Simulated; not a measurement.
# W3N: geometry relaxation (part 1 of 2)

System: W3N (slab, 4 atoms in the cell).
Method: DFT LDA, scalar-relativistic, plane waves, PAW, PAW set soft_1, no spin polarisation.

The structure derives from an entry of the Crystallography Open Database. The input holds or restrains some coordinates. Forces given for the steps count only the free coordinates.

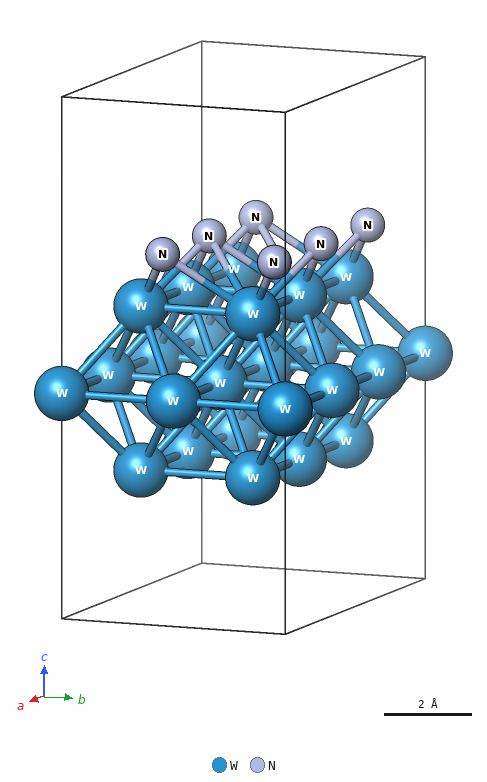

**Figure 1.** The input geometry (ball-and-stick view of the 3 × 2 repeat of the cell, with the vacuum cut short, seen slightly off an axis). An atom can appear more than once, as a periodic image.

The input:
```yaml
crystal:
  lattice:
    - [2.8093052383, 0.0, 0.0]
    - [0.0, 2.8093052383, 0.0]
    - [0.0, 0.0, 19.3572596534]
  atoms:
    - { symbol: W, position: [0.5, 0.5, 0.2066408196] }
    - { symbol: W, position: [0.0, 0.0, 0.3062710003] }
    - { symbol: W, position: [0.5, 0.5, 0.4059076436] }
    - { symbol: "N", position: [0.8333333333, 0.8333333333, 0.4792651346] }
basis:
  ecutwfc: 420
kpoints:
  mp_grid: { grid: [9, 9, 1] }
hamiltonian:
  xc: lda
  pseudopotentials: { kind: paw, paw: { folder: soft_1 } }
scf:
  occupations: { method: gaussian, width: 0.1 }
output:
  forces: true
  eigenvalues: true
  write_density: true
  write_potential: true
  elf: true
  volumetric_format: npy
relax:
  adjacent_minimum: "off"
  f_tol: 0.025
  max_steps: 16
  constraints: [{ sites: [0, 1, 2] }, { sites: [3], fix: xy }]
efield:
  axis: 3
  dipole_correction: true
  ramp_width: 0.04
```

Hardware: 1 thread of Arm Neoverse V1, 24 GiB of memory available, shared host.

Run as:
```bash
dft run input.yaml --threads 1 --pin off --max-ram 3072MiB --backend cpu --events-out ev --progress --plain --runs-dir out
```

The program's output:
```
Warning: [file] the record states the generating functional pbe (its physics header spells it `PBE`), which answers neither for hamiltonian.xc's functional nor for the lda family's — results may be inconsistent (PPs are generated against a specific XC)
Warning: [file] the record states the generating functional pbe (its physics header spells it `PBE`), which answers neither for hamiltonian.xc's functional nor for the lda family's — results may be inconsistent (PPs are generated against a specific XC)
Engine: dft, aarch64-unknown-linux-gnu
Pseudopotentials: kind: paw
Pseudopotential: W, paw, valence charge 14, recommended cutoff 420 eV (normal), [file]
Pseudopotential: N, paw, valence charge 5, recommended cutoff 420 eV (normal), [file]
Functional definition: SPW92
  exchange = slater_x
  correlation = pw_c
Crystal: 4 atoms, lattice volume = 152.771 Å³
Basis set: ecut = 420 eV, 2997 PW (Γ)
Bands: 29, of which v1, the nominal top of the filled ones, is band 24 counted from 1 (23 counted from 0)
Symmetry: 2 space group operations
Space group: Cm (ITA 8), of the structure as read, at distance tolerance 5.3e-5 Å
k-points: 25 of 81 (time reversal used)
Non-local potential: W, projectors of the file, l = 0: 3, l = 1: 2, l = 2: 2, l = 3: 1
Non-local potential: N, projectors of the file, l = 0: 2, l = 1: 2, l = 2: 1
PAW form: soft (Blöchl's): semilocal exchange-correlation on the pseudo side does not see the compensation charge
PAW frozen core: W, regenerated for the run's functional, and the local potential with it (the file was generated under x = pbe(κ = 0.804, μ = 0.2195149727645171), c = pbe(β = 0.06672455060314922))
PAW frozen core: N, regenerated for the run's functional, and the local potential with it (the file was generated under x = pbe(κ = 0.804, μ = 0.2195149727645171), c = pbe(β = 0.06672455060314922))
PAW one-centre angular grid: W, 590 points (default); XC on 64 Gauss nodes
PAW one-centre angular grid: N, 110 points (default); XC on 64 Gauss nodes
Initial density: superposition of atomic densities (neutral atoms: chi_scale 0, normalization atom)
Initial wavefunctions: pseudopotential atomic-orbital guess
Functional: x = slater, c = lda
SCF iter   1: F=—  HF=-30763.411081 eV  |F-HF|=—  |Δ(HF+E_count)|=         —  Δρ=6.58e-2  dr2=3.39e1  ethr=3.10e-3  p=0.000 e·Å  D=2.29e-6 V/Å  ΔV_dip=-0.00 eV  dr2_dipole=1.19e1  V_vac-E_F(+/−)=7.78/7.78 eV  ⟨swp⟩=7.7  Hψ=3783  notcnv=0
efield: sawtooth ramp at fractional position 0.8230 (placed from the atoms, in the widest stretch of the axis that holds none; the zero of the levels goes with the place), width 0.0400; the density the first Hamiltonian is built on has a dipole p = 0.000 e·Å; the dipole correction subtracts the counter field D = 2.29e-6 V/Å, which shifts the + side's vacuum level by -0.00 eV against the − side's; the planar-averaged density in the ramp window peaks in size at 2.5e-6 e/Å³
preconditioner: auto → LDOS  [metal: Δε(μ)=0.001 eV  Ē_g=6.040 eV  σ=0.100 eV  W_gap=0.01  n_scr=16 (ndim 8)  ℏωp=14.4 eV  f_vac=0.550  D(μ)=1.72/eV (n_scr^D=8)  β→1.0]
SCF iter   2: F=—  HF=-30774.610730 eV  |F-HF|=—  |Δ(HF+E_count)|=    1.12e1  Δρ=1.72e-1  dr2=2.04e2  ethr=3.10e-3  p=-0.420 e·Å  D=-4.97e-1 V/Å  ΔV_dip=9.63 eV  dr2_dipole=8.55e1  V_vac-E_F(+/−)=11.94/2.31 eV  ⟨swp⟩=5.5  Hψ=2265  notcnv=0  defer=14  recentre
SCF iter   3: F=—  HF=-30760.999126 eV  |F-HF|=—  |Δ(HF+E_count)|=    1.36e1  Δρ=2.76e-2  dr2=4.84e0  ethr=3.10e-3  p=-0.043 e·Å  D=-5.05e-2 V/Å  ΔV_dip=0.98 eV  dr2_dipole=2.16e0  V_vac-E_F(+/−)=7.52/6.54 eV  ⟨swp⟩=4.0  Hψ=2374  notcnv=0  defer=12
SCF iter   4: F=—  HF=-30760.585153 eV  |F-HF|=—  |Δ(HF+E_count)|=   4.14e-1  Δρ=8.84e-3  dr2=5.63e-1  ethr=3.10e-3  p=-0.111 e·Å  D=-1.32e-1 V/Å  ΔV_dip=2.55 eV  dr2_dipole=1.48e-1  V_vac-E_F(+/−)=7.65/5.10 eV  ⟨swp⟩=2.3  Hψ=1137  notcnv=0  defer=15
SCF iter   5: F=—  HF=-30760.558963 eV  |F-HF|=—  |Δ(HF+E_count)|=   2.62e-2  Δρ=2.85e-3  dr2=2.20e-2  ethr=1.20e-3  p=-0.118 e·Å  D=-1.40e-1 V/Å  ΔV_dip=2.71 eV  dr2_dipole=2.60e-3  V_vac-E_F(+/−)=7.63/4.93 eV  ⟨swp⟩=1.8  Hψ=933  notcnv=0  defer=18
SCF iter   6: F=—  HF=-30760.557471 eV  |F-HF|=—  |Δ(HF+E_count)|=   1.49e-3  Δρ=1.02e-3  dr2=4.79e-3  ethr=4.67e-5  p=-0.123 e·Å  D=-1.45e-1 V/Å  ΔV_dip=2.81 eV  dr2_dipole=2.64e-3  V_vac-E_F(+/−)=7.64/4.83 eV  ⟨swp⟩=2.5  Hψ=1103  notcnv=0  defer=19
SCF iter   7: F=—  HF=-30760.557297 eV  |F-HF|=—  |Δ(HF+E_count)|=   1.74e-4  Δρ=2.73e-4  dr2=2.77e-4  ethr=1.02e-5  p=-0.126 e·Å  D=-1.50e-1 V/Å  ΔV_dip=2.90 eV  dr2_dipole=4.85e-5  V_vac-E_F(+/−)=7.65/4.75 eV  ⟨swp⟩=1.9  Hψ=945  notcnv=0  defer=19
SCF iter   8: F=—  HF=-30760.557267 eV  |F-HF|=—  |Δ(HF+E_count)|=   2.98e-5  Δρ=1.09e-4  dr2=4.04e-5  ethr=5.90e-7  p=-0.127 e·Å  D=-1.51e-1 V/Å  ΔV_dip=2.92 eV  dr2_dipole=6.70e-6  V_vac-E_F(+/−)=7.64/4.72 eV  ⟨swp⟩=2.8  Hψ=1380  notcnv=0  defer=19
SCF iter   9: F=-30760.557268 eV  HF=-30760.557269 eV  |F-HF|=7.03e-7  |Δ(HF+E_count)|=   1.22e-6  Δρ=3.78e-5  dr2=3.21e-6  ethr=3.32e-8  p=-0.128 e·Å  D=-1.51e-1 V/Å  ΔV_dip=2.93 eV  dr2_dipole=3.37e-8  V_vac-E_F(+/−)=7.64/4.72 eV  ⟨swp⟩=20.8  Hψ=7984  notcnv=0
SCF 1 converged in 9 iterations: F = -30760.557268 eV  dr2 = 3.21e-6
  greatest PAW one-centre occupation: 0.999 electrons in one spin orbital (limit 2), on the W atom at site 1 (counted from 0), in its partial waves of l = 0
relax step   1: F+E_penalty+E_count = -30760.55726783 eV  Δ(F+E_penalty+E_count) = +0.000e0 eV  max|allowed force component| = 3.460e0 eV/Å  Δτ_max = 0.0000 Å  (9 SCF iters, dr2 threshold 1.56e-5 eV, accepted)
Initial density: handed on by an earlier stage of this run
Initial wavefunctions: those handed on with the density
iter 1 solved again at ethr=1.20e-3 eV; its pass at ethr=3.10e-3 eV (dr2=5.64e-1 eV) is discarded
SCF iter   1: F=—  HF=-30761.110648 eV  |F-HF|=—  |Δ(HF+E_count)|=         —  Δρ=1.88e-2  dr2=6.11e-1  ethr=1.20e-3  p=-0.128 e·Å  D=-1.51e-1 V/Å  ΔV_dip=2.93 eV  dr2_dipole=8.47e-2  V_vac-E_F(+/−)=7.66/4.74 eV  ⟨swp⟩=2.0  Hψ=2907  notcnv=0  defer=18
efield: sawtooth ramp at fractional position 0.8230 (handed on by an earlier solve), width 0.0400; the density the first Hamiltonian is built on has a dipole p = -0.128 e·Å; the dipole correction subtracts the counter field D = -1.51e-1 V/Å, which shifts the + side's vacuum level by +2.93 eV against the − side's; the planar-averaged density in the ramp window peaks in size at 1.7e-6 e/Å³
preconditioner: auto → LDOS  [metal: Δε(μ)=0.029 eV  Ē_g=5.697 eV  σ=0.100 eV  W_gap=0.16  n_scr=16 (ndim 8)  ℏωp=14.4 eV  f_vac=0.564  D(μ)=5.83/eV (n_scr^D=52)  β→1.0]
SCF iter   2: F=—  HF=-30761.037075 eV  |F-HF|=—  |Δ(HF+E_count)|=   7.36e-2  Δρ=5.85e-3  dr2=2.46e-2  ethr=1.20e-3  p=-0.101 e·Å  D=-1.19e-1 V/Å  ΔV_dip=2.31 eV  dr2_dipole=8.10e-4  V_vac-E_F(+/−)=7.05/4.74 eV  ⟨swp⟩=2.5  Hψ=1139  notcnv=0  defer=18
SCF iter   3: F=—  HF=-30761.035577 eV  |F-HF|=—  |Δ(HF+E_count)|=   1.50e-3  Δρ=1.76e-3  dr2=8.41e-3  ethr=5.23e-5  p=-0.104 e·Å  D=-1.23e-1 V/Å  ΔV_dip=2.38 eV  dr2_dipole=1.10e-3  V_vac-E_F(+/−)=7.12/4.74 eV  ⟨swp⟩=2.9  Hψ=1328  notcnv=0  defer=19
SCF iter   4: F=—  HF=-30761.034948 eV  |F-HF|=—  |Δ(HF+E_count)|=   6.29e-4  Δρ=8.22e-4  dr2=2.22e-3  ethr=1.79e-5  p=-0.103 e·Å  D=-1.22e-1 V/Å  ΔV_dip=2.36 eV  dr2_dipole=4.52e-4  V_vac-E_F(+/−)=7.10/4.74 eV  ⟨swp⟩=1.9  Hψ=853  notcnv=0  defer=19
SCF iter   5: F=—  HF=-30761.034807 eV  |F-HF|=—  |Δ(HF+E_count)|=   1.41e-4  Δρ=1.63e-4  dr2=8.28e-5  ethr=4.71e-6  p=-0.102 e·Å  D=-1.21e-1 V/Å  ΔV_dip=2.35 eV  dr2_dipole=1.80e-5  V_vac-E_F(+/−)=7.08/4.74 eV  ⟨swp⟩=1.9  Hψ=910  notcnv=0  defer=19
SCF iter   6: F=-30761.034813 eV  HF=-30761.034813 eV  |F-HF|=1.44e-7  |Δ(HF+E_count)|=   5.34e-6  Δρ=2.55e-5  dr2=1.41e-6  ethr=1.76e-7  p=-0.102 e·Å  D=-1.21e-1 V/Å  ΔV_dip=2.34 eV  dr2_dipole=2.09e-7  V_vac-E_F(+/−)=7.08/4.74 eV  ⟨swp⟩=20.6  Hψ=8179  notcnv=0
SCF 2 converged in 6 iterations: F = -30761.034813 eV  dr2 = 1.41e-6
  Residual-converged pass: ⟨swp⟩=1.0  Hψ=825  notcnv=0  max |occ|·‖R‖ = 7.0e-9 eV (tolerance 1.0e-8 eV)  dr2=1.41e-6  dr2_onsite=2.34e-8  max |Δocc| = 1.9e-10
relax step   2: F+E_penalty+E_count = -30761.03481251 eV  Δ(F+E_penalty+E_count) = -4.775e-1 eV  max|allowed force component| = 1.199e0 eV/Å  Δτ_max = 0.1950 Å  (6 SCF iters, dr2 threshold 1.00e-4 eV, accepted)
SCF iter   1: F=—  HF=-30761.092801 eV  |F-HF|=—  |Δ(HF+E_count)|=         —  Δρ=7.98e-3  dr2=6.85e-2  ethr=2.67e-3  p=-0.102 e·Å  D=-1.21e-1 V/Å  ΔV_dip=2.34 eV  dr2_dipole=1.40e-3  V_vac-E_F(+/−)=7.09/4.74 eV  ⟨swp⟩=3.2  Hψ=1683  notcnv=0  defer=19
efield: sawtooth ramp at fractional position 0.8230 (handed on by an earlier solve), width 0.0400; the density the first Hamiltonian is built on has a dipole p = -0.102 e·Å; the dipole correction subtracts the counter field D = -1.21e-1 V/Å, which shifts the + side's vacuum level by +2.34 eV against the − side's; the planar-averaged density in the ramp window peaks in size at 3.2e-6 e/Å³
preconditioner: auto → LDOS  [metal: Δε(μ)=0.020 eV  Ē_g=5.814 eV  σ=0.100 eV  W_gap=0.11  n_scr=16 (ndim 8)  ℏωp=14.4 eV  f_vac=0.568  D(μ)=5.34/eV (n_scr^D=42)  β→1.0]
SCF iter   2: F=—  HF=-30761.076835 eV  |F-HF|=—  |Δ(HF+E_count)|=   1.60e-2  Δρ=2.72e-3  dr2=7.39e-3  ethr=1.46e-4  p=-0.086 e·Å  D=-1.02e-1 V/Å  ΔV_dip=1.98 eV  dr2_dipole=6.99e-4  V_vac-E_F(+/−)=6.74/4.75 eV  ⟨swp⟩=3.0  Hψ=1415  notcnv=0  defer=19
SCF iter   3: F=—  HF=-30761.075419 eV  |F-HF|=—  |Δ(HF+E_count)|=   1.42e-3  Δρ=5.81e-4  dr2=7.04e-4  ethr=1.57e-5  p=-0.089 e·Å  D=-1.05e-1 V/Å  ΔV_dip=2.04 eV  dr2_dipole=2.21e-5  V_vac-E_F(+/−)=6.78/4.75 eV  ⟨swp⟩=2.8  Hψ=1215  notcnv=0  defer=19
SCF iter   4: F=—  HF=-30761.075360 eV  |F-HF|=—  |Δ(HF+E_count)|=   5.96e-5  Δρ=1.61e-4  dr2=9.90e-5  ethr=1.50e-6  p=-0.088 e·Å  D=-1.04e-1 V/Å  ΔV_dip=2.01 eV  dr2_dipole=1.69e-5  V_vac-E_F(+/−)=6.76/4.75 eV  ⟨swp⟩=2.2  Hψ=1009  notcnv=0  defer=19
SCF iter   5: F=-30761.075365 eV  HF=-30761.075365 eV  |F-HF|=2.15e-7  |Δ(HF+E_count)|=   5.34e-6  Δρ=3.02e-5  dr2=1.44e-6  ethr=1.91e-7  p=-0.087 e·Å  D=-1.03e-1 V/Å  ΔV_dip=2.00 eV  dr2_dipole=2.40e-7  V_vac-E_F(+/−)=6.75/4.75 eV  ⟨swp⟩=19.9  Hψ=7804  notcnv=0
SCF 3 converged in 5 iterations: F = -30761.075365 eV  dr2 = 1.44e-6
relax step   3: F+E_penalty+E_count = -30761.07536533 eV  Δ(F+E_penalty+E_count) = -4.055e-2 eV  max|allowed force component| = 3.384e-1 eV/Å  Δτ_max = 0.0883 Å  (5 SCF iters, dr2 threshold 8.99e-5 eV, accepted)
SCF iter   1: F=—  HF=-30761.079128 eV  |F-HF|=—  |Δ(HF+E_count)|=         —  Δρ=1.66e-3  dr2=2.68e-3  ethr=6.53e-5  p=-0.087 e·Å  D=-1.03e-1 V/Å  ΔV_dip=2.00 eV  dr2_dipole=6.14e-7  V_vac-E_F(+/−)=6.75/4.75 eV  ⟨swp⟩=2.0  Hψ=1509  notcnv=0  defer=16
efield: sawtooth ramp at fractional position 0.8230 (handed on by an earlier solve), width 0.0400; the density the first Hamiltonian is built on has a dipole p = -0.087 e·Å; the dipole correction subtracts the counter field D = -1.03e-1 V/Å, which shifts the + side's vacuum level by +2.00 eV against the − side's; the planar-averaged density in the ramp window peaks in size at 3.5e-6 e/Å³
preconditioner: auto → LDOS  [metal: Δε(μ)=0.012 eV  Ē_g=5.769 eV  σ=0.100 eV  W_gap=0.07  n_scr=16 (ndim 8)  ℏωp=14.4 eV  f_vac=0.568  D(μ)=5.12/eV (n_scr^D=42)  β→1.0]
SCF iter   2: F=—  HF=-30761.078444 eV  |F-HF|=—  |Δ(HF+E_count)|=   6.84e-4  Δρ=6.43e-4  dr2=4.21e-4  ethr=5.71e-6  p=-0.091 e·Å  D=-1.07e-1 V/Å  ΔV_dip=2.08 eV  dr2_dipole=7.08e-6  V_vac-E_F(+/−)=6.83/4.74 eV  ⟨swp⟩=3.0  Hψ=1407  notcnv=0  defer=17
SCF iter   3: F=—  HF=-30761.078360 eV  |F-HF|=—  |Δ(HF+E_count)|=   8.33e-5  Δρ=1.18e-4  dr2=2.27e-5  ethr=8.96e-7  p=-0.090 e·Å  D=-1.07e-1 V/Å  ΔV_dip=2.07 eV  dr2_dipole=4.00e-7  V_vac-E_F(+/−)=6.81/4.75 eV  ⟨swp⟩=2.8  Hψ=1296  notcnv=0  defer=17
SCF iter   4: F=-30761.078361 eV  HF=-30761.078361 eV  |F-HF|=1.16e-7  |Δ(HF+E_count)|=   9.30e-7  Δρ=2.70e-5  dr2=1.76e-6  ethr=1.94e-8  p=-0.091 e·Å  D=-1.07e-1 V/Å  ΔV_dip=2.08 eV  dr2_dipole=6.33e-8  V_vac-E_F(+/−)=6.82/4.75 eV  ⟨swp⟩=18.6  Hψ=7654  notcnv=0
SCF 4 converged in 4 iterations: F = -30761.078361 eV  dr2 = 1.76e-6
relax step   4: F+E_penalty+E_count = -30761.07836120 eV  Δ(F+E_penalty+E_count) = -2.996e-3 eV  max|allowed force component| = 1.457e-2 eV/Å  Δτ_max = 0.0187 Å  (4 SCF iters, dr2 threshold 9.11e-6 eV, accepted)
iter 1 solved again at ethr=3.73e-9 eV; its pass at ethr=3.10e-3 eV (dr2=1.76e-6 eV) is discarded
SCF iter   1: F=—  HF=-30761.078361 eV  |F-HF|=—  |Δ(HF+E_count)|=         —  Δρ=2.70e-5  dr2=1.76e-6  ethr=3.73e-9  p=-0.091 e·Å  D=-1.07e-1 V/Å  ΔV_dip=2.08 eV  dr2_dipole=6.33e-8  V_vac-E_F(+/−)=6.82/4.75 eV  ⟨swp⟩=1.0  Hψ=2050  notcnv=0
efield: sawtooth ramp at fractional position 0.8230 (handed on by an earlier solve), width 0.0400; the density the first Hamiltonian is built on has a dipole p = -0.091 e·Å; the dipole correction subtracts the counter field D = -1.07e-1 V/Å, which shifts the + side's vacuum level by +2.08 eV against the − side's; the planar-averaged density in the ramp window peaks in size at 3.7e-6 e/Å³
preconditioner: auto → LDOS  [metal: Δε(μ)=0.014 eV  Ē_g=5.770 eV  σ=0.100 eV  W_gap=0.08  n_scr=16 (ndim 8)  ℏωp=14.4 eV  f_vac=0.568  D(μ)=5.15/eV (n_scr^D=42)  β→1.0]
SCF iter   2: F=—  HF=-30761.078362 eV  |F-HF|=—  |Δ(HF+E_count)|=   8.52e-7  Δρ=1.05e-5  dr2=1.72e-7  ethr=3.73e-9  p=-0.091 e·Å  D=-1.07e-1 V/Å  ΔV_dip=2.08 eV  dr2_dipole=7.62e-10  V_vac-E_F(+/−)=6.82/4.75 eV  ⟨swp⟩=2.0  Hψ=989  notcnv=0
SCF iter   3: F=—  HF=-30761.078362 eV  |F-HF|=—  |Δ(HF+E_count)|=   1.74e-7  Δρ=6.23e-6  dr2=1.03e-7  ethr=2.13e-10  p=-0.091 e·Å  D=-1.07e-1 V/Å  ΔV_dip=2.08 eV  dr2_dipole=1.26e-9  V_vac-E_F(+/−)=6.82/4.75 eV  ⟨swp⟩=12.5  Hψ=6068  notcnv=0
SCF iter   4: F=-30761.078362 eV  HF=-30761.078362 eV  |F-HF|=9.20e-10  |Δ(HF+E_count)|=   1.84e-8  Δρ=9.37e-7  dr2=2.54e-9  ethr=2.13e-10  p=-0.091 e·Å  D=-1.07e-1 V/Å  ΔV_dip=2.08 eV  dr2_dipole=4.72e-10  V_vac-E_F(+/−)=6.82/4.75 eV  ⟨swp⟩=11.1  Hψ=5520  notcnv=0
SCF 5 converged in 4 iterations: F = -30761.078362 eV  dr2 = 2.54e-9
relax step   5: F+E_penalty+E_count = -30761.07836235 eV  Δ(F+E_penalty+E_count) = -1.158e-6 eV  max|allowed force component| = 1.568e-2 eV/Å  Δτ_max = 0.0000 Å  (4 SCF iters, accepted)
```

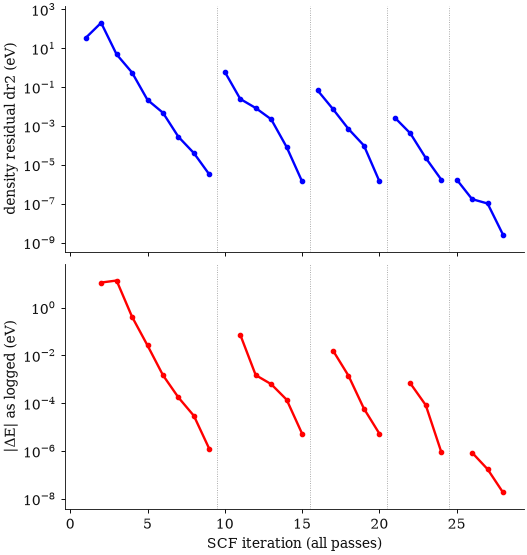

**Figure 2.** Convergence of the self-consistent field: density residual dr2 and size of the energy change against the SCF iteration. The dotted lines part the SCF passes of the relaxation: geometry steps, rejected trials and re-solves on a re-selected basis. The 5 passes take 4 to 9 iterations each, 28 in all.

The LDA relaxation behind this (4 atoms in its input) needed 70 s of wall time on one thread of Arm Neoverse V1. The machine was shared, and the program was a development build.
